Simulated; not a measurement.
**Phonon calculation of PtSe$_{2}$**

System: PtSe$_{2}$ (P-3m1, 3 atoms in the cell).
Method: DFT LDA, scalar-relativistic, plane waves, PAW, no spin polarisation.

The structure derives from an entry of the Crystallography Open Database. It belongs to a series of runs on one base structure; here: zone-centre phonons at 40 GPa. Figures and captions count atoms from 1; the log counts them from 0 in places.

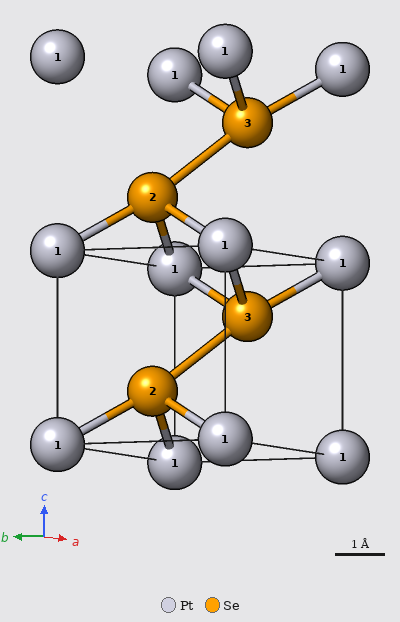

**Figure 1.** The structure (ball-and-stick view of the cell of the calculation, repeated 1 × 1 × 2, seen at an oblique angle; atoms are numbered from 1 in the order of the input). Near neighbours in the crystal (not all of them lie inside the picture): Pt has 6 Se at 2.39 Å; Se has 3 Pt at 2.39 Å and 3 Se at 2.65 Å.

Input file:
```yaml
crystal:
  lattice:
    - [3.5788727344, 0.0, 0.0]
    - [-1.7894363672, 3.0993947049, 0.0]
    - [0.0, 0.0, 4.0734943835]
  atoms:
    - { symbol: Pt, position: [0.0, 0.0, 0.0] }
    - { symbol: Se, position: [0.3333333333, 0.6666666667, 0.2967466403] }
    - { symbol: Se, position: [0.6666666667, 0.3333333333, 0.7032533597] }
basis:
  ecutwfc: 420
kpoints:
  mp_grid: { grid: [12, 12, 8] }
hamiltonian:
  xc: lda
scf:
  occupations: { method: fermi_dirac, width: 0.15 }
output:
  eigenvalues: true
phonons:
  method: dfpt
  eigenvectors: true
```

Machine: 1 thread of Intel Xeon @ 2.70GHz, 189 GiB of memory available, shared host.

Launch command:
```bash
dft run input.yaml --threads 1 --pin off --max-ram 3072MiB --backend cpu --events-out ev --progress --plain --runs-dir out
```

Output:
```
Engine: dft, x86_64-unknown-linux-gnu
Pseudopotentials: kind: paw
Pseudopotential: Pt, paw, valence charge 18, recommended cutoff 420 eV (normal), Pt.paw
Pseudopotential: Se, paw, valence charge 16, recommended cutoff 420 eV (normal), Se.paw
Functional definition: SPW92
  exchange = slater_x
  correlation = pw_c
Crystal: 3 atoms, lattice volume = 45.185 Å³
Basis set: ecut = 420 eV, 859 PW (Γ), exchange–correlation on 48×48×60 points (8 copies of the dense FFT grid, shifted against one another)
Bands: 30, of which v1, the nominal top of the filled ones, is band 25 counted from 1 (24 counted from 0)
Symmetry: 12 space group operations
k-points: 320 of 1152 (irreducible under 2 space group operations, time reversal used)
Non-local potential: Pt, projectors of the file, l = 0: 3, l = 1: 2, l = 2: 2, l = 3: 1
Non-local potential: Se, projectors of the file, l = 0: 2, l = 1: 2, l = 2: 3, l = 3: 1
PAW form: soft (Blöchl's): semilocal exchange-correlation on the pseudo side does not see the compensation charge
PAW frozen core: Pt, regenerated for the run's functional, and the local potential with it (the file was generated under x = pbe(κ = 0.804, μ = 0.2195149727645171), c = pbe(β = 0.06672455060314922))
PAW frozen core: Se, regenerated for the run's functional, and the local potential with it (the file was generated under x = pbe(κ = 0.804, μ = 0.2195149727645171), c = pbe(β = 0.06672455060314922))
PAW one-centre angular grid: Pt, 590 points (default); XC on 64 Gauss nodes
PAW one-centre angular grid: Se, 590 points (default); XC on 64 Gauss nodes
Initial density: superposition of atomic densities (neutral atoms: chi_scale 0, normalization atom), corrected by the library's trained network
Initial wavefunctions: pseudopotential atomic-orbital guess
Functional: x = slater, c = lda
SCF iter   1: F=—  HF=-23011.644135 eV  |F-HF|=—  |Δ(HF+E_count)|=         —  Δρ=7.33e-3  dr2=1.77e-2  ethr=1.77e-3  ⟨swp⟩=5.1  Hψ=36599  notcnv=0
preconditioner: auto → Kerker (q_TF=auto, 2.775 Å⁻¹)  [metal: Δε(μ)=0.060 eV  Ē_g=11.627 eV  σ=0.150 eV  W_gap=0.10  n_scr=20 (ndim 8)  ℏωp=25.9 eV  f_vac=0.000  D(μ)=0.47/eV (n_scr^D=0)]
SCF iter   2: F=—  HF=-23011.640866 eV  |F-HF|=—  |Δ(HF+E_count)|=   3.27e-3  Δρ=3.30e-3  dr2=2.47e-3  ethr=3.54e-5  ⟨swp⟩=2.0  Hψ=13656  notcnv=0
SCF iter   3: F=—  HF=-23011.640290 eV  |F-HF|=—  |Δ(HF+E_count)|=   5.75e-4  Δρ=1.05e-3  dr2=3.13e-4  ethr=4.95e-6  ⟨swp⟩=2.2  Hψ=16627  notcnv=0
SCF iter   4: F=—  HF=-23011.640225 eV  |F-HF|=—  |Δ(HF+E_count)|=   6.55e-5  Δρ=1.71e-4  dr2=1.58e-5  ethr=6.25e-7  ⟨swp⟩=2.2  Hψ=13759  notcnv=0
SCF iter   5: F=—  HF=-23011.640222 eV  |F-HF|=—  |Δ(HF+E_count)|=   2.91e-6  Δρ=8.01e-5  dr2=3.29e-6  ethr=3.16e-8  ⟨swp⟩=2.0  Hψ=16323  notcnv=0
SCF iter   6: F=—  HF=-23011.640220 eV  |F-HF|=—  |Δ(HF+E_count)|=   1.83e-6  Δρ=2.27e-5  dr2=3.58e-7  ethr=6.57e-9  ⟨swp⟩=2.0  Hψ=16336  notcnv=0
SCF iter   7: F=—  HF=-23011.640220 eV  |F-HF|=—  |Δ(HF+E_count)|=   5.94e-8  Δρ=5.62e-6  dr2=2.11e-8  ethr=7.16e-10  ⟨swp⟩=2.0  Hψ=11284  notcnv=0
SCF iter   8: F=—  HF=-23011.640220 eV  |F-HF|=—  |Δ(HF+E_count)|=   6.49e-9  Δρ=1.49e-6  dr2=1.35e-9  ethr=4.22e-11  ⟨swp⟩=2.0  Hψ=12561  notcnv=0
SCF iter   9: F=—  HF=-23011.640220 eV  |F-HF|=—  |Δ(HF+E_count)|=  3.46e-10  Δρ=3.66e-7  dr2=9.70e-11  ethr=2.70e-12  ⟨swp⟩=3.0  Hψ=17898  notcnv=0
SCF iter  10: F=-23011.640220 eV  HF=-23011.640220 eV  |F-HF|=7.28e-12  |Δ(HF+E_count)|=  2.18e-11  Δρ=9.83e-8  dr2=6.89e-12  ethr=1.00e-12  ⟨swp⟩=5.5  Hψ=41545  notcnv=0
SCF 1 converged in 10 iterations: F = -23011.640220 eV  dr2 = 6.89e-12
  greatest PAW one-centre occupation: 1.000 electrons in one spin orbital (limit 2), on the Se atom at site 2 (counted from 0), in its partial waves of l = 2
```

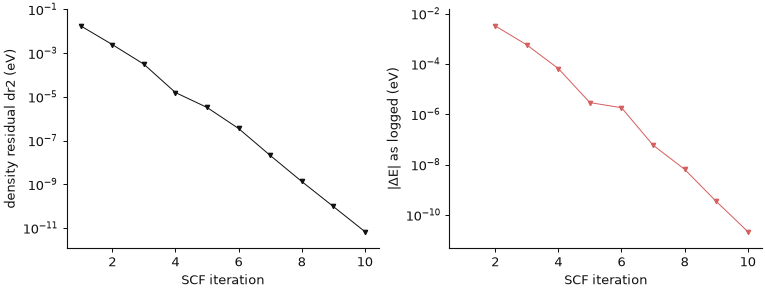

**Figure 2.** Convergence of the self-consistent field: density residual dr2 and size of the energy change against the SCF iteration. The residual falls at every step.

```
DFPT response loops at Γ: preconditioner auto → Kerker (q_TF=auto, 2.775 Å⁻¹) (partly filled bands, converged f_vac=0.000); β = 1.00, the filter's whole step (`scf.mixing.beta` (0.50) is not read by the response loops under this deck's `scf.mixing.preconditioner`; to damp them name `kerker` or `kerker_dos`, under which they read `scf.mixing.beta`, and type it under 1.00, their step now; both keys bind the ground state too); Broyden in place of MSR1
SCF converged after 10 iterations
Free energy (F): -23011.640220 eV
Harris-Foulkes:  -23011.640220 eV  (|F-HF|=7.28e-12)
Internal energy: -23011.602165 eV  (E = F + TS)
E sigma→0 (E₀):  -23011.621193 eV
Entropy (-TS):   -0.038055 eV (-12.685 meV/atom)
Fermi energy:    19.398094 eV
--- Per-component energies (eV) ---
  E_band       = -686.826701
  E_kinetic    = 895.540150
  E_local      = -5310.617045  (includes V_loc(G=0)·N_el)
  E_nonlocal   = -968.462853
  E_hartree    = 2540.198157
  E_xc         = -476.562278
  E_vxc        = -511.399832  (∫ρ·V_xc dr)
  E_paw        = -12834.132193  (= ΣΔE_a)
  E_vpaw       = 127.717702  (= ΣTr[D̂ρ^β])
  E_aug_tail   = -0.001072  (compensation charges beyond the density's cutoff)
  E_ewald      = -6862.463624
  E_core_change = 4.898594  (= ΣΔE_core)
  E_smearing   = -0.038055  (= −TS)
  E_closure    = 0.000000  (closes the sum)
  Σ components = -23011.640220   (vs F -23011.640220, Δ=0.00e0)
--- Band table (eV; the first three rows and the last of 320) ---
  k-point 0: bands = ["-80.4945", "-34.7278", "-34.7278", "-34.6105", "-29.7349", "-29.7349", "-29.7145", "-29.7145", "-29.7053", "-29.7038", "-29.7038", "-29.6920", "-29.6862", "-29.6862", "1.1749", "7.2069", "10.5857", "11.6313", "11.6313", "14.8224", "14.8224", "16.6333", "18.2290", "18.2290", "19.6199", "19.6199", "20.0308", "22.5598", "25.1595", "26.5784"]
  k-point 1: bands = ["-80.4944", "-34.7278", "-34.7278", "-34.6108", "-29.7339", "-29.7339", "-29.7152", "-29.7152", "-29.7054", "-29.7032", "-29.7032", "-29.6918", "-29.6872", "-29.6872", "1.3034", "6.6292", "11.1831", "11.6787", "11.6787", "14.7672", "14.7672", "16.6273", "17.8137", "17.8137", "19.8833", "20.1416", "20.1416", "22.3630", "25.7698", "26.6412"]
  k-point 2: bands = ["-80.4944", "-34.7278", "-34.7278", "-34.6115", "-29.7311", "-29.7311", "-29.7166", "-29.7166", "-29.7057", "-29.7018", "-29.7018", "-29.6914", "-29.6900", "-29.6900", "1.6825", "5.5072", "11.7986", "11.7986", "12.3662", "14.6575", "14.6575", "16.6081", "17.1355", "17.1355", "19.0633", "21.1517", "21.1517", "22.9094", "26.6615", "26.6615"]
  k-point 319: bands = ["-80.4939", "-34.7427", "-34.7362", "-34.6113", "-29.7287", "-29.7233", "-29.7141", "-29.7110", "-29.7075", "-29.7041", "-29.6998", "-29.6998", "-29.6947", "-29.6931", "3.9381", "4.9080", "10.4567", "10.7933", "12.6139", "13.6222", "14.6060", "15.5110", "15.9416", "16.0584", "16.9579", "22.2313", "23.0849", "25.0963", "26.8903", "27.9723"]
--- Phonons (Γ-DFPT): 4 representative perturbations + reference, on 320 of 1152 k-points (Σ response iterations 12) ---
  k mesh reduced under 2 symmetry operations, with k and −k counted as one. Each operation leaves every solved perturbation unchanged. A smaller set is not used because it would not reduce the number of displacements times k-points to solve
  ASR residual: 4.016e-4 → 0.000e0 eV/Å²; symmetrization residual: 2.443e-5 eV/Å²
  ASR residual per site (eV/Å²): 4.02e-4 5.30e-5 5.30e-5
  Γ frequencies (cm⁻¹): 0.00 0.00 0.00 214.30 214.30 260.75 281.45 281.45 296.17
  non-analytic LO–TO correction: not included (Born effective charges unavailable; polar crystals: no LO–TO splitting at Γ)
```

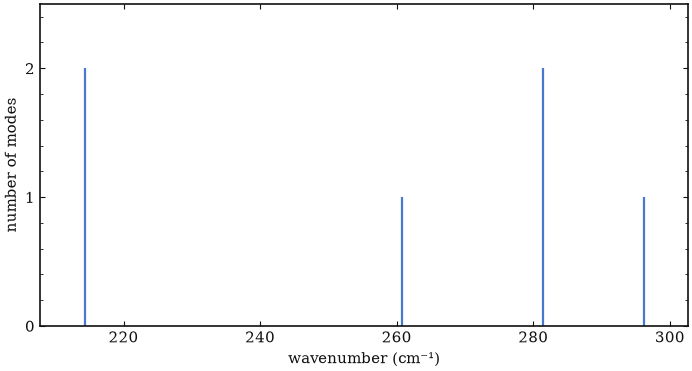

**Figure 3.** Optical phonons at the zone centre (no LO–TO term); neighbouring modes closer than 3 cm⁻¹ are counted in one stick. 6 modes from 214 to 296 cm⁻¹, none imaginary.

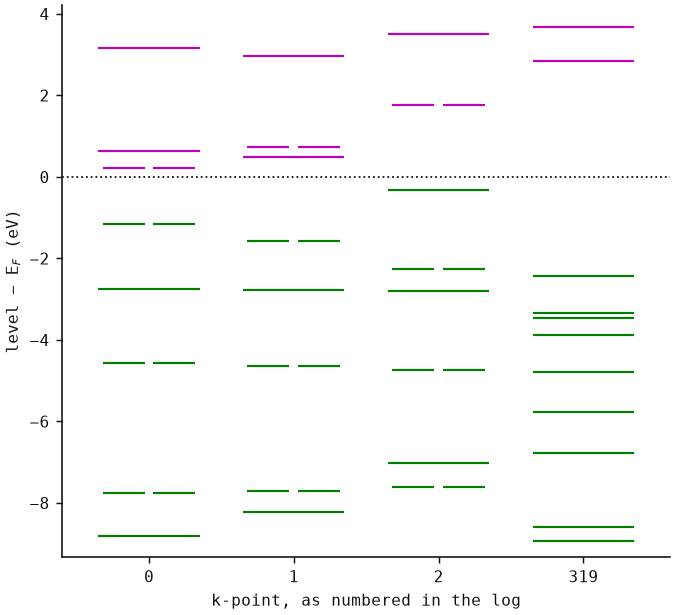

**Figure 4.** Kohn–Sham levels near the Fermi level (dotted) at the few k-points that the log prints; levels within 0.02 eV of each other stand side by side. The system is metallic on the full mesh.

Summary:

```csv
quantity,value
outcome,converged
space group (tolerance 0.01 Å),P-3m1 (164)
electrons treated,50
free energy,−23011.6402 eV
Fermi energy,19.398 eV
gap on the k-point mesh,none (metallic)
wall time,2.6 min
peak memory,1.6 GiB
```

Notes:

Results for this metal are sensitive to the k-point mesh. Spin–orbit coupling is left out, which matters for Pt.
